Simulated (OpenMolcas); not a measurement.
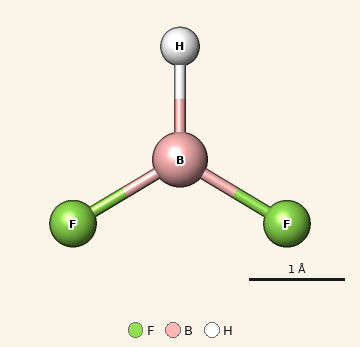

The input geometry (ball-and-stick view, seen on its broad side).

**Single-point calculation of BHF₂**

- system: BHF₂, multiplicity 3
- method: M06-2X/STO-3G, UKS (OpenMolcas 26.06)

The geometry is that of the parent species in another charge or spin state. The geometry comes from this level: PBE0-D4/def2-TZVP.

### Input
```
* BF2H Kohn-Sham DFT

&GATEWAY
 BasLib=$CurrDir
 Coord
 4
 angstrom
 F        1.154300       0.456900      -0.361900
 B       -0.001900      -0.031000       0.025200
 F       -1.095400       0.528700      -0.438900
 H       -0.057000      -0.954600       0.775600
 Basis=STO-3G
 Group=NoSym

&SEWARD
 GridInput
 Grid=UltraFine
 End of Grid

&SCF
 UHF
 Spin=3
 KSDFT=M062X
 Thresholds=1e-10 1e-07 1e-07 1e-05
 PrOrbitals=1 1
```

Command:
```bash
export MOLCAS_MEM=1860
pymolcas calc.input > calc.log
```

### The program's output
```
--- Start Module: gateway ---

                                              &GATEWAY

                       available to each process: 1.9 GB of memory, 1 thread

 Basis Set     1 Label: F.STO-3G
 Basis set is read from library:.
 basistype.tbl is not found

 Basis Set     2 Label: B.STO-3G
 Basis set is read from library:.
 basistype.tbl is not found

 Basis Set     3 Label: F.STO-3G
 Basis set is read from library:.
 basistype.tbl is not found

 Basis Set     4 Label: H.STO-3G
 Basis set is read from library:.
 basistype.tbl is not found

++    Symmetry information:
      ---------------------

                    Character Table for C1

                             E
                    a        1  x, y, xy, Rz, z, xz, Ry, yz, Rx, I
--

++    Basis set information:
      ----------------------

      Basis set label: F.STO-3G.........

      Electronic valence basis set:
      ------------------
      Associated Effective Charge   9.000000 au
      Associated Actual Charge      9.000000 au
      Nuclear Model: Point charge

      Shell  nPrim  nBasis  Cartesian Spherical Contaminant
         s       6       2        X
         p       3       1        X

      Basis set label: B.STO-3G.........

      Electronic valence basis set:
      ------------------
      Associated Effective Charge   5.000000 au
      Associated Actual Charge      5.000000 au
      Nuclear Model: Point charge

      Shell  nPrim  nBasis  Cartesian Spherical Contaminant
         s       6       2        X
         p       3       1        X

      Basis set label: F.STO-3G.........

      Electronic valence basis set:
      ------------------
      Associated Effective Charge   9.000000 au
      Associated Actual Charge      9.000000 au
      Nuclear Model: Point charge

      Shell  nPrim  nBasis  Cartesian Spherical Contaminant
         s       6       2        X
         p       3       1        X

      Basis set label: H.STO-3G.........

      Electronic valence basis set:
      ------------------
      Associated Effective Charge   1.000000 au
      Associated Actual Charge      1.000000 au
      Nuclear Model: Point charge

      Shell  nPrim  nBasis  Cartesian Spherical Contaminant
         s       3       1        X
--

++    Molecular structure info:
      -------------------------

                    ************************************************
                    **** Cartesian Coordinates / bohr, angstrom ****
                    ************************************************

     Center  Label                x              y              z                     x              y              z
        1      F1               2.181311       0.863416      -0.683892              1.154300       0.456900      -0.361900
        2      B2              -0.003590      -0.058582       0.047621             -0.001900      -0.031000       0.025200
        3      F3              -2.070006       0.999098      -0.829401             -1.095400       0.528700      -0.438900
        4      H4              -0.107714      -1.803933       1.465672             -0.057000      -0.954600       0.775600

                    ***************************************
                    *    InterNuclear Distances / bohr    *
                    ***************************************

               1 F1            2 B2            3 F3            4 H4
    1 F1       0.000000
    2 B2       2.481730        0.000000
    3 F3       4.255970        2.481517        0.000000
    4 H4       4.120074        2.251213        4.120064        0.000000

                    *******************************************
                    *    InterNuclear Distances / angstrom    *
                    *******************************************

               1 F1            2 B2            3 F3            4 H4
    1 F1       0.000000
    2 B2       1.313275        0.000000
    3 F3       2.252162        1.313162        0.000000
    4 H4       2.180249        1.191291        2.180244        0.000000

                    **************************************
                    *    Valence Bond Angles / degree    *
                    **************************************
                          Atom centers                 Phi
                      1 F1       2 B2       3 F3       118.07
                      1 F1       2 B2       4 H4       120.96
                      3 F3       2 B2       4 H4       120.97
--

            Nuclear Potential Energy             61.88855474 au

--- Stop Module: gateway /rc=_RC_ALL_IS_WELL_ ---

--- Start Module: seward ---

                                              &SEWARD

                       available to each process: 1.9 GB of memory, 1 thread

               SEWARD will generate:
                  Multipole Moment integrals up to order  2
                  Kinetic Energy integrals
                  Nuclear Attraction integrals (point charge)
                  One-Electron Hamiltonian integrals
                  Velocity integrals
                  Orbital angular momentum around (  0.0393   0.6583  -0.5348 )
                  Velocity quadrupole around (  0.0393   0.6583  -0.5348 )
                  Two-Electron Repulsion integrals

                   Integrals are discarded if absolute value <: 1.00E-14
                   Integral cutoff threshold is set to       <: 1.00E-16

            Nuclear Potential Energy             61.88855474 au

      Basis set specifications :
      Symmetry species         a
      Basis functions           16

--- Stop Module: seward /rc=_RC_ALL_IS_WELL_ ---

--- Start Module: scf ---

                                                &SCF

                       available to each process: 1.9 GB of memory, 1 thread

++    Input section:
      --------------

      Header of the integral files:

      Cartesian coordinates in angstrom:
      -----------------------------------------------------
      No.  Label        X            Y            Z
      -----------------------------------------------------
       1   F1         1.15430000   0.45690000  -0.36190000
       2   B2        -0.00190000  -0.03100000   0.02520000
       3   F3        -1.09540000   0.52870000  -0.43890000
       4   H4        -0.05700000  -0.95460000   0.77560000
      -----------------------------------------------------
      Nuclear repulsion energy =   61.88855474
--

++    Orbital specifications:
      -----------------------

      Symmetry species               1
                                     a
      Frozen orbitals                0
      Start temperature = 0.500
      End temperature   = 0.010
      Temperature Factor= 0.460
      Deleted orbitals               0
      Total number of orbitals      16
      Number of basis functions     16
--

      Molecular charge                           0.000

      Numerical integration parameters
      --------------------------------
      Radial quadrature type:                         MHL
      Size of radial grid:                            99
      Lebedev angular grid:                           41
      Angular grid pruned with the crowding factor:  1.00E+10
                                 and fading factor:  1.00E+01
      Screening threshold for integral computation:   1.00E-11
      Radial quadrature accuracy:                     1.00E-25
      Maximum batch size:                             128
      AO values are stored on disk
      The same grid will be used for all iterations.

      DFT functional specifications
      -----------------------------
      Using Libxc version: 6.2.2
      Please cite the following reference:
      S. Lehtola, C. Steigemann, M. J.T. Oliveira, and M. A.L. Marques.,  SoftwareX 7, 1–5 (2018) doi:10.1016/j.softx.2017.11.002

      * Minnesota M06-2X hybrid exchange functional
        - Y. Zhao and D. G. Truhlar.,  Theor. Chem. Acc. 120, 215 (2008) doi:10.1007/s00214-007-0310-x
      * Minnesota M06-2X correlation functional
        - Y. Zhao and D. G. Truhlar.,  Theor. Chem. Acc. 120, 215 (2008) doi:10.1007/s00214-007-0310-x

++    Optimization specifications:
      ----------------------------

      SCF Algorithm: Conventional USCF
      D(i)-D(i-1) density differences are used
      Number of density matrices in core                 5
      Maximum number of NDDO SCF iterations            400
      Maximum number of HF SCF iterations              400
      Threshold for SCF energy change             1.00E-10
      Threshold for density matrix                1.00E-07
      Threshold for Fock matrix                   1.00E-07
      Threshold for linear dependence             1.00E-09
      Threshold at which DIIS is turned on        1.50E-01
      Maximum depth in the DIIS procedure                5
      Maximum depth in the BFGS Hessian update          30
      Threshold at which QNR/C2DIIS is turned on  7.50E-02
      Threshold for Norm(delta) (QNR/C2DIIS)      1.00E-05
      All orbitals punched on: UHFORB
--

      Input vectors read from INPORB
      Orbital file label: *Guess orbitals

++ Convergence information
                               UHF M062X      iterations: Energy and convergence statistics

Iter     Tot. M062X      One-elec.       Two-elec.     Energy      Max Dij or  Max Fij      DNorm      TNorm      AccCon     Time
         Energy          Energy          Energy        Change      Delta Norm                                                in Sec.
   1  -218.139946652  -438.975018167   158.946516770   0.00E+00    7.83E-02*   2.51E-01*    8.44E+00   5.43E+01   None         0.
   2  -220.691586164  -448.146640263   165.566499354  -2.55E+00*   5.62E-01*   2.35E-01*    4.45E+00   5.53E+01   EDIIS        0.
   3  -221.133286489  -441.000298028   157.978456794  -4.42E-01*   3.97E-01*   2.80E-01*    3.09E+00   5.41E+01   EDIIS        0.
   4  -221.481369996  -448.682734941   165.312810200  -3.48E-01*   3.05E-01*   1.55E-01*    2.41E+00   5.53E+01   EDIIS        0.
   5  -221.543924546  -441.879382765   158.446903475  -6.26E-02*   2.22E-01*   1.27E-01*    1.94E+00   5.42E+01   EDIIS        0.
   6  -221.691286393  -446.218220175   162.638379037  -1.47E-01*   3.84E-01*   8.02E-02*    1.27E+00   5.49E+01   EDIIS        0.
   7  -221.732754572  -444.516493463   160.895184146  -4.15E-02*   1.29E-01*   6.49E-02*    8.42E-01   5.46E+01   EDIIS        0.
   8  -221.738226923  -445.451214072   161.824432404  -5.47E-03*   1.43E-01*   3.55E-02*    4.13E-01   5.48E+01   EDIIS        0.

       Fermi aufbau procedure completed!
      nOcc(alpha)=   13
      nOcc(beta) =   11

   9  -221.741117463  -444.818392053   161.188719845  -2.89E-03*   3.49E-02*   1.50E-02*    2.04E-01   5.47E+01   c2DIIS       0.
  10  -221.742002496  -444.993325099   161.362767858  -8.85E-04*   1.72E-02*   2.81E-03*    5.36E-02   5.47E+01   QNRc2DIIS    0.
  11  -221.742064494  -445.000110448   161.369491209  -6.20E-05*   2.38E-02*   1.64E-03*    2.74E-02   5.47E+01   QNRc2DIIS    0.
  12  -221.742084150  -444.975335011   161.344696116  -1.97E-05*   4.81E-03*   5.53E-04*    3.12E-02   5.47E+01   QNRc2DIIS    0.
  13  -221.742086930  -444.980472472   161.349830797  -2.78E-06*   1.33E-03*   1.60E-04*    6.35E-03   5.47E+01   QNRc2DIIS    0.
  14  -221.742087209  -444.983228416   161.352586463  -2.78E-07*   9.24E-04*   7.17E-05*    1.79E-03   5.47E+01   QNRc2DIIS    0.
  15  -221.742087269  -444.982417682   161.351775668  -6.02E-08*   1.29E-04*   1.33E-05*    1.27E-03   5.47E+01   QNRc2DIIS    0.
  16  -221.742087271  -444.982372656   161.351730640  -1.98E-09*   9.99E-05*   6.56E-06*    1.81E-04   5.47E+01   QNRc2DIIS    0.
  17  -221.742087271  -444.982385628   161.351743612  -5.84E-10*   2.08E-05*   1.89E-06*    1.49E-04   5.47E+01   QNRc2DIIS    0.
  18  -221.742087272  -444.982385399   161.351743383  -6.07E-11    1.19E-04*   1.56E-06*    2.97E-05   5.47E+01   QNRc2DIIS    0.
  19  -221.742087272  -444.982387105   161.351745088  -1.65E-10*   4.37E-06    2.33E-07*    1.70E-04   5.47E+01   QNRc2DIIS    0.
  20  -221.742087272  -444.982386385   161.351744369  -5.12E-13    5.87E-07    8.63E-08     6.43E-06   5.47E+01   QNRc2DIIS    0.

       Convergence after  20 Iterations
--

 *****************************************************************************************************************************
 *                                             SCF/KS-DFT Program, Final results                                             *
 *                                                       Final Results                                                       *
 *****************************************************************************************************************************

::    Total KS-DFT energy                            -221.7420872717
      One-electron energy                            -444.9823863855
      Two-electron energy                             161.3517443690
      Nuclear repulsion energy                         61.8885547448
      Kinetic energy (interpolated)                   218.4903373987
      Virial theorem                                    1.0148828086
      Total spin, S(S+1)                                2.0041296510
      Total spin, S                                     1.0013759193
      Max non-diagonal density matrix element           0.0000002225
      Max non-diagonal Fock matrix element              0.0000000345

      All orbitals with orbital energies smaller than  E(LUMO)+0.5 are printed

++    Molecular orbitals:
      -------------------

      Title: UKS-DFT orbitals (alpha)

      Molecular orbitals for symmetry species 1: a

          Orbital            1         2         3         4         5         6         7         8         9        10
          Energy          -25.0304  -25.0303   -6.7945   -1.3103   -1.2814   -0.5656   -0.5105   -0.5004   -0.4684   -0.3988
          Occ. No.          1.0000    1.0000    1.0000    1.0000    1.0000    1.0000    1.0000    1.0000    1.0000    1.0000

          Orbital           11        12        13        14        15        16
          Energy           -0.3865   -0.3722   -0.0029    0.4573    0.5887    0.6360
          Occ. No.          1.0000    1.0000    1.0000    0.0000    0.0000    0.0000

--

      All orbitals with orbital energies smaller than  E(LUMO)+0.5 are printed

++    Molecular orbitals:
      -------------------

      Title: UKS-DFT orbitals (beta)

      Molecular orbitals for symmetry species 1: a

          Orbital            1         2         3         4         5         6         7         8         9        10
          Energy          -25.0257  -25.0255   -6.7887   -1.2682   -1.2391   -0.5153   -0.4378   -0.4364   -0.4189   -0.3487
          Occ. No.          1.0000    1.0000    1.0000    1.0000    1.0000    1.0000    1.0000    1.0000    1.0000    1.0000

          Orbital           11        12        13
          Energy           -0.3033   -0.1119    0.2793
          Occ. No.          1.0000    0.0000    0.0000

--

++    Molecular charges:
      ------------------

      Mulliken charges per centre and basis function type
      ---------------------------------------------------

                            F1                      B2                      F3                      H4
                     alpha        beta       alpha        beta       alpha        beta       alpha        beta
      1s           1.9689      1.9667      1.3623      1.3567      1.9689      1.9667      0.6193      0.3058
      2px          0.8332      0.8483      0.2262      0.2483      0.8467      0.8557      0.0000      0.0000
      2pz          0.9720      0.7788      0.7337      0.2278      0.9657      0.7754      0.0000      0.0000
      2py          0.9566      0.7082      0.5972      0.2573      0.9493      0.7043      0.0000      0.0000
      Total        4.7307      4.3020      2.9194      2.0901      4.7306      4.3021      0.6193      0.3058
      Total              9.0327                  5.0095                  9.0328                  0.9251

      Charge           -0.0327                 -0.0095                 -0.0328                  0.0749

      Total electronic charge=   24.000000

      Total            charge=   -0.000000
--

++    Molecular orbitals:
      -------------------

      Title: Natural orbitals

      Molecular orbitals for symmetry species 1: a

          Orbital            1         2         3         4         5         6         7         8         9        10
          Energy          -25.0274  -25.0278   -6.7817   -1.2873   -1.2556   -0.4488   -0.4432   -0.3737   -0.5438   -0.4816
          Occ. No.          2.0000    2.0000    2.0000    2.0000    2.0000    2.0000    2.0000    2.0000    1.9998    1.9994

          Orbital           11        12        13        14        15        16
          Energy           -0.3693   -0.2425    0.1378    0.6137    0.5483    0.6137
          Occ. No.          1.9987    1.0000    1.0000    0.0013    0.0006    0.0002

--

++    Molecular properties:
      ---------------------

      Charge (e):
                      =   -0.0000
      Dipole Moment (debye):
      Origin of the operator (angstrom)=    0.0208    0.3483   -0.2830
                   X= -1.1028E-02               Y= -1.9233E-01               Z=  1.5621E-01           Total=  2.4802E-01
      Quadrupole Moment (debye*angstrom):
      Origin of the operator (angstrom)=    0.0208    0.3483   -0.2830
                  XX= -1.3940E+01              XY=  6.8110E-02              XZ= -5.5351E-02              YY= -1.2805E+01
                  YZ= -9.2400E-01              ZZ= -1.3192E+01
      In traceless form (debye*angstrom)
                  XX= -9.4164E-01              XY=  1.0217E-01              XZ= -8.3027E-02              YY=  7.6075E-01
                  YZ= -1.3860E+00              ZZ=  1.8089E-01
--

--- Stop Module: scf /rc=_RC_ALL_IS_WELL_ ---
--- Module scf spent 8 seconds ---

.##################.
.# Happy landing! #.
.##################.

    Timing: Wall=9.30 User=7.91 System=1.38
```

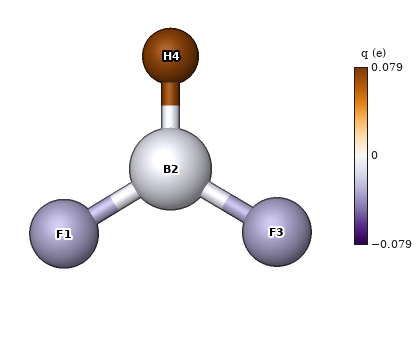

Mulliken charges, as the colour of each atom (ball-and-stick view, seen on its broad side; atoms are numbered from 1 in the order of the input). By element: F −0.03, B −0.01 and H +0.07 e.

### Summary

| quantity | value |
| --- | --- |
| outcome | converged |
| total energy | −221.742087 hartree |
| basis functions | 16 |
| ⟨S²⟩ | 2.004 |
| dipole moment | 0.25 debye |
| hardware | 1 thread of Arm Neoverse V1, 24 GiB of memory available, shared host |
| wall time | 9.6 s |
| peak memory | 0.37 GiB |
